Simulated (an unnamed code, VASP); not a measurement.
# HfO2 in two plane-wave programs

Wanted: the spread between two codes on one cell, functional and k mesh. The cell is a member of a volume series, scaled by 0.9 from a relaxed one, so a pressure remains.

Method: plane waves, with VASP 6.6.1 beside it; zone-centre phonons at LDA, in the unnamed code.

## 1. Set-up

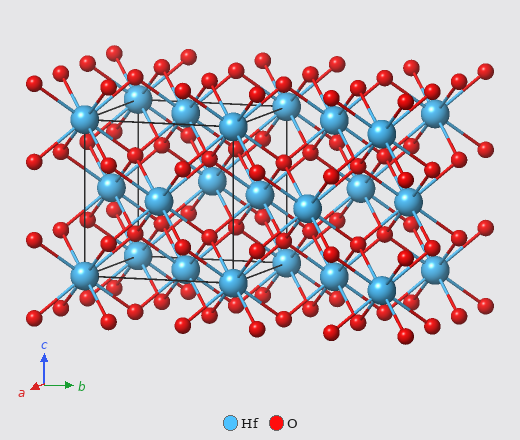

The cell as given, slightly off an axis (hafnium blue, oxygen red). 1×2×1 cells are drawn. This picture shows the conventional cell, with its axes. Some periodic images of atoms are drawn too.

As a file:

```xyz
3
Lattice="0.0000 2.4047 2.4047 2.4047 0.0000 2.4047 2.4047 2.4047 0.0000" Properties=species:S:1:pos:R:3 pbc="T T T"
Hf    0.0000    0.0000    0.0000
O     1.2024    1.2024    1.2024
O     3.6071    3.6071    3.6071
```

## 2. VASP: zone-centre phonons, LDA

Second derivatives magnify differences that forces hide, and they need a tight electronic threshold.

Lines of VASP's logs that name or quote its potential files are left out.

The input, INCAR:

```
SYSTEM = HfO2
PREC = Accurate
ENCUT = 560
EDIFF = 1E-08
NELM = 100
ISMEAR = 0
SIGMA = 0.03
LREAL = .FALSE.
ALGO = Normal
GGA = CA
NBANDS = 17
LASPH = .TRUE.
LORBIT = 11
LWAVE = .FALSE.
LCHARG = .FALSE.
KPAR = 4
IBRION = 8
LEPSILON = .TRUE.
LPEAD = .TRUE.
ISIF = 2
```

The input, POSCAR:

```
HfO2
1.0
    0.0000000000      2.4047373715      2.4047373715
    2.4047373715      0.0000000000      2.4047373715
    2.4047373715      2.4047373715      0.0000000000
Hf O
1 2
Direct
    0.0000000000      0.0000000000      0.0000000000
    0.2500000000      0.2500000000      0.2500000000
    0.7500000000      0.7500000000      0.7500000000
```

The input, KPOINTS:

```
Automatic mesh
0
Gamma
14 14 14
0 0 0
```

Potentials, in the order of the species: Hf_pv and O (LDA family, release 64).

Command:

```sh
mpirun -np 4 vasp_std
```

Numbers of over 12 decimals in the logs are rounded to 6 here.

Output:

```text
[banner, memory and clock lines left out]
running    4 mpi-ranks, on    1 nodes
 distrk:  each k-point on    1 cores,    4 groups
 distr:  one band on    1 cores,    1 groups

 POSCAR found type information on POSCAR HfO
 POSCAR found :  2 types and       3 ions
 LDA part: xc-table for (Slater(with rela. corr.)+CA(PZ))
 , standard interpolation
 POSCAR, INCAR and KPOINTS ok, starting setup
 FFT: planning ... GRIDC
 FFT: planning ... GRID_SOFT
 FFT: planning ... GRID
 WAVECAR not read
 entering main loop
       N       E                     dE             d eps       ncg     rms          rms(c)
DAV:   1     0.940809955350E+02    0.94081E+02   -0.13604E+04  3536   0.138E+03
DAV:   2    -0.347708835470E+02   -0.12885E+03   -0.12524E+03  4556   0.313E+02
DAV:   3    -0.382340333700E+02   -0.34631E+01   -0.34540E+01  4148   0.465E+01
DAV:   4    -0.382511238000E+02   -0.17090E-01   -0.17087E-01  4437   0.356E+00
DAV:   5    -0.382512160452E+02   -0.92245E-04   -0.92242E-04  4213   0.246E-01    0.698E+01
DAV:   6    -0.328863266358E+02    0.53649E+01   -0.20449E+01  3576   0.352E+01    0.553E+01
DAV:   7    -0.327697206685E+02    0.11661E+00   -0.57767E-01  4150   0.677E+00    0.317E+01
DAV:   8    -0.327362470256E+02    0.33474E-01   -0.87510E-02  3702   0.296E+00    0.603E+00
DAV:   9    -0.327301916560E+02    0.60554E-02   -0.21155E-02  3927   0.122E+00    0.222E+00
DAV:  10    -0.327299088740E+02    0.28278E-03   -0.16661E-03  4168   0.337E-01    0.389E-02
DAV:  11    -0.327299090288E+02   -0.15484E-06   -0.97531E-05  4532   0.850E-02    0.477E-02
DAV:  12    -0.327299090704E+02   -0.41628E-07   -0.47273E-06  4313   0.180E-02    0.211E-02
DAV:  13    -0.327299091206E+02   -0.50201E-07   -0.21394E-07  4589   0.388E-03    0.707E-04
DAV:  14    -0.327299091213E+02   -0.70168E-09   -0.30888E-09  2444   0.449E-04
   1 F= -.32729909E+02 E0= -.32729909E+02  d E =-.126448E-33
 Linear response reoptimize wavefunctions to high precision
DAV:   1    -0.327299091215E+02   -0.12005E-09   -0.95102E-10  3088   0.300E-04
DAV:   2    -0.327299091215E+02   -0.51386E-10   -0.97768E-11  2056   0.823E-05
 Linear response to external field (no local field effect), progress :
  Direction:   1
       N       E                     dE             d eps       ncg     rms          rms(c)
RMM:   1    -0.359879617749E+00   -0.35988E+00   -0.14182E+00  3832   0.367E+00
RMM:   2    -0.367095681110E+00   -0.72161E-02   -0.10514E-02  3411   0.623E-01
RMM:   3    -0.367274001055E+00   -0.17832E-03   -0.38129E-04  3358   0.606E-02
RMM:   4    -0.367288459424E+00   -0.14458E-04   -0.15467E-05  3374   0.104E-02
RMM:   5    -0.367288993545E+00   -0.53412E-06   -0.17767E-06  3065   0.235E-03
RMM:   6    -0.367289024315E+00   -0.30770E-07   -0.23591E-07  2103   0.641E-04
RMM:   7    -0.367289026041E+00   -0.17264E-08   -0.21017E-07  1132   0.363E-04
RMM:   8    -0.367289026035E+00    0.58643E-11   -0.20188E-07   835   0.297E-04
RMM:   9    -0.367289025721E+00    0.31460E-09   -0.46256E-07   631   0.285E-04
RMM:  10    -0.367289025300E+00    0.42006E-09   -0.39956E-07   573   0.283E-04
RMM:  11    -0.367289025305E+00   -0.46217E-11   -0.39543E-07   570   0.283E-04
 change of polarisation eV/A/(eV/A) component  1 :     0.735     0.014    -0.013
 dielectric tensor                  component  1 :     5.779     0.090    -0.087
 Linear response to external field (no local field effect), progress :
  Direction:   2
       N       E                     dE             d eps       ncg     rms          rms(c)
RMM:   1    -0.307194364870E+00   -0.30719E+00   -0.11268E+00  3874   0.354E+00
RMM:   2    -0.315366319064E+00   -0.81720E-02   -0.73756E-03  3420   0.575E-01
RMM:   3    -0.315481958990E+00   -0.11564E-03   -0.27491E-04  3347   0.533E-02
RMM:   4    -0.315490574713E+00   -0.86157E-05   -0.89530E-06  3386   0.882E-03
RMM:   5    -0.315490935668E+00   -0.36095E-06   -0.10575E-06  3036   0.189E-03
RMM:   6    -0.315490953934E+00   -0.18267E-07   -0.16088E-07  2108   0.538E-04
RMM:   7    -0.315490954926E+00   -0.99193E-09   -0.13613E-07  1073   0.315E-04
RMM:   8    -0.315490955024E+00   -0.98082E-10   -0.13185E-07   819   0.265E-04
RMM:   9    -0.315490954806E+00    0.21835E-09   -0.29580E-07   607   0.255E-04
RMM:  10    -0.315490954809E+00   -0.32563E-11   -0.23067E-07   566   0.254E-04
RMM:  11    -0.315490954812E+00   -0.28151E-11   -0.20990E-07   576   0.254E-04
 change of polarisation eV/A/(eV/A) component  2 :     0.014     0.631     0.014
 dielectric tensor                  component  2 :     0.090     5.105     0.091
 Linear response to external field (no local field effect), progress :
  Direction:   3
       N       E                     dE             d eps       ncg     rms          rms(c)
RMM:   1    -0.358295597522E+00   -0.35830E+00   -0.14089E+00  3685   0.372E+00
RMM:   2    -0.362094187163E+00   -0.37986E-02   -0.99815E-03  3417   0.615E-01
RMM:   3    -0.362223153508E+00   -0.12897E-03   -0.25554E-04  3356   0.551E-02
RMM:   4    -0.362231208272E+00   -0.80548E-05   -0.11674E-05  3332   0.952E-03
RMM:   5    -0.362231538273E+00   -0.33000E-06   -0.95344E-07  3055   0.200E-03
RMM:   6    -0.362231553985E+00   -0.15712E-07   -0.87924E-08  1982   0.488E-04
RMM:   7    -0.362231554932E+00   -0.94662E-09   -0.29085E-07  1054   0.217E-04
RMM:   8    -0.362231554207E+00    0.72446E-09   -0.53456E-08   717   0.158E-04
[...]
Linear response to external field, progress :
  Direction:   2
       N       E                     dE             d eps       ncg     rms          rms(c)
RMM:   1    -0.341754802013E+00   -0.34175E+00   -0.13176E+00  8887   0.364E+00
RMM:   2    -0.348181276794E+00   -0.64265E-02   -0.92901E-03  8011   0.605E-01    0.175E+00
RMM:   3    -0.338998257238E+00    0.91830E-02   -0.66768E-03 11592   0.592E-01    0.881E-01
RMM:   4    -0.343574870994E+00   -0.45766E-02   -0.66737E-03 15046   0.592E-01    0.167E-01
RMM:   5    -0.345364277870E+00   -0.17894E-02   -0.19589E-04 13857   0.103E-01    0.753E-02
RMM:   6    -0.345999425713E+00   -0.63515E-03   -0.88376E-06 15342   0.222E-02    0.336E-02
RMM:   7    -0.346027301802E+00   -0.27876E-04   -0.11266E-06 15061   0.685E-03    0.893E-03
RMM:   8    -0.346030652000E+00   -0.33502E-05   -0.14868E-07 15743   0.170E-03    0.200E-03
RMM:   9    -0.346030773693E+00   -0.12169E-06   -0.99759E-08 15582   0.436E-04    0.104E-03
RMM:  10    -0.346031684641E+00   -0.91095E-06   -0.90124E-08 12052   0.226E-04    0.202E-04
RMM:  11    -0.346031467778E+00    0.21686E-06   -0.83243E-08  8901   0.191E-04    0.339E-05
RMM:  12    -0.346031479527E+00   -0.11748E-07   -0.14132E-07  8383   0.191E-04    0.161E-05
RMM:  13    -0.346031471156E+00    0.83709E-08   -0.12647E-07  7977   0.191E-04    0.461E-07
 change of polarisation eV/A/(eV/A) component  2 :     0.008     0.665     0.001
 dielectric tensor                  component  2 :     0.050     5.329     0.004
 Linear response to external field, progress :
  Direction:   3
       N       E                     dE             d eps       ncg     rms          rms(c)
RMM:   1    -0.341805819826E+00   -0.34181E+00   -0.13181E+00  8883   0.364E+00
RMM:   2    -0.348182653009E+00   -0.63768E-02   -0.92796E-03  8009   0.603E-01    0.175E+00
RMM:   3    -0.338999756865E+00    0.91829E-02   -0.66778E-03 11591   0.592E-01    0.881E-01
RMM:   4    -0.343571688651E+00   -0.45719E-02   -0.66712E-03 15046   0.592E-01    0.167E-01
RMM:   5    -0.345360216794E+00   -0.17885E-02   -0.19561E-04 13838   0.103E-01    0.754E-02
RMM:   6    -0.345995981488E+00   -0.63576E-03   -0.88370E-06 15328   0.222E-02    0.335E-02
RMM:   7    -0.346023821091E+00   -0.27840E-04   -0.11264E-06 15032   0.684E-03    0.892E-03
RMM:   8    -0.346027178713E+00   -0.33576E-05   -0.15209E-07 15719   0.170E-03    0.199E-03
RMM:   9    -0.346027307353E+00   -0.12864E-06   -0.97753E-08 15543   0.441E-04    0.104E-03
RMM:  10    -0.346028220496E+00   -0.91314E-06   -0.11734E-07 12011   0.232E-04    0.206E-04
RMM:  11    -0.346028001629E+00    0.21887E-06   -0.13436E-07  8867   0.197E-04    0.333E-05
RMM:  12    -0.346028011005E+00   -0.93751E-08   -0.86224E-08  8360   0.197E-04    0.168E-05
 change of polarisation eV/A/(eV/A) component  3 :     0.002     0.008     0.665
 dielectric tensor                  component  3 :     0.012     0.050     5.329
 Linear response DOF=           2
 Linear response progress:
  Degree of freedom:   1/  2
       N       E                     dE             d eps       ncg     rms          rms(c)
RMM:   1    -0.228006051852E+00   -0.22801E+00    0.24035E+00 10216   0.957E+00
RMM:   2    -0.217788403698E+00    0.10218E-01   -0.27524E-02 12495   0.113E+00    0.112E+00
RMM:   3    -0.217050789796E+00    0.73761E-03   -0.10271E-03 15352   0.149E-01    0.601E-01
RMM:   4    -0.216442616192E+00    0.60817E-03   -0.10370E-04 16333   0.596E-02    0.236E-01
RMM:   5    -0.216168632575E+00    0.27398E-03   -0.15136E-05 17137   0.241E-02    0.251E-02
RMM:   6    -0.216187867661E+00   -0.19235E-04   -0.24446E-06 16440   0.915E-03    0.185E-02
RMM:   7    -0.216189268491E+00   -0.14008E-05   -0.10457E-06 17766   0.209E-03    0.132E-02
RMM:   8    -0.216187666892E+00    0.16016E-05   -0.40967E-06 17332   0.875E-04    0.985E-04
RMM:   9    -0.216187274260E+00    0.39263E-06   -0.26390E-06 18280   0.461E-04    0.619E-04
RMM:  10    -0.216187429577E+00   -0.15532E-06   -0.18670E-06 18100   0.301E-04    0.387E-05
RMM:  11    -0.216187450397E+00   -0.20820E-07   -0.96869E-07 18758   0.256E-04    0.129E-05
RMM:  12    -0.216187468160E+00   -0.17763E-07   -0.68808E-07 17805   0.239E-04    0.226E-05
RMM:  13    -0.216187472730E+00   -0.45704E-08   -0.29990E-07 16703   0.231E-04    0.226E-05
RMM:  14    -0.216187473761E+00   -0.10307E-08   -0.23338E-07 15215   0.227E-04    0.846E-06
RMM:  15    -0.216187473826E+00   -0.65267E-10   -0.15786E-07 14683   0.226E-04    0.684E-06
RMM:  16    -0.216187474136E+00   -0.31022E-09   -0.11056E-07 14310   0.225E-04    0.593E-06
RMM:  17    -0.216187474875E+00   -0.73877E-09   -0.12530E-07 14087   0.224E-04    0.309E-06
RMM:  18    -0.216187474831E+00    0.43602E-10   -0.74521E-08 13893   0.224E-04    0.150E-07
 first order change of Fermi-energy  -0.12992E-01
 force on displaced ion       1 direction 1 : -13.542   0.000   0.000
 Born effective charge ion    1 direction 1 :   5.612   0.000   0.000
 Linear response progress:
  Degree of freedom:   2/  2
       N       E                     dE             d eps       ncg     rms          rms(c)
RMM:   1    -0.370616413240E+00   -0.37062E+00    0.22988E-01 31912   0.390E+00
RMM:   2    -0.358527352452E+00    0.12089E-01   -0.10151E-02 22719   0.670E-01    0.992E-01
RMM:   3    -0.359851388670E+00   -0.13240E-02   -0.10590E-03 21136   0.209E-01    0.583E-01
RMM:   4    -0.362288039139E+00   -0.24367E-02   -0.98059E-04 21589   0.207E-01    0.584E-02
RMM:   5    -0.362002429724E+00    0.28561E-03   -0.43412E-05 24778   0.408E-02    0.285E-02
RMM:   6    -0.361951919947E+00    0.50510E-04   -0.18665E-06 26041   0.720E-03    0.260E-02
RMM:   7    -0.361943401420E+00    0.85185E-05   -0.22598E-07 26309   0.217E-03    0.996E-03
RMM:   8    -0.361943522620E+00   -0.12120E-06   -0.87818E-08 25555   0.127E-03    0.352E-03
RMM:   9    -0.361945791087E+00   -0.22685E-05   -0.84710E-08 27004   0.435E-04    0.199E-04
RMM:  10    -0.361945928629E+00   -0.13754E-06   -0.98931E-08 28194   0.247E-04    0.587E-04
RMM:  11    -0.361945700953E+00    0.22768E-06   -0.13344E-07 28402   0.215E-04    0.139E-04
RMM:  12    -0.361945706899E+00   -0.59462E-08   -0.13362E-07 27894   0.200E-04    0.138E-05
RMM:  13    -0.361945708057E+00   -0.11574E-08   -0.58339E-08 26199   0.197E-04    0.531E-06
 first order change of Fermi-energy   0.10499E-01
 force on displaced ion       2 direction 1 : -18.152  -0.000  -0.000
 Born effective charge ion    2 direction 1 :  -2.806   0.000   0.000
 Born effective charges drift removed
 Linear response finished
```

[end of part 1 of 2]

[Lines on the potential files, build, host, timing and source positions are cut from VASP's logs without a mark.]

[Logs are printed without paths, hosts, clocks, repeated set-up lines and the standing remarks that a program may print on its own settings, such as how far it seeks lower states.]

[Hosts, paths, dates, database ids (printed as entryN), source tags and the programs' standing remarks are cut or masked in the printed files.]
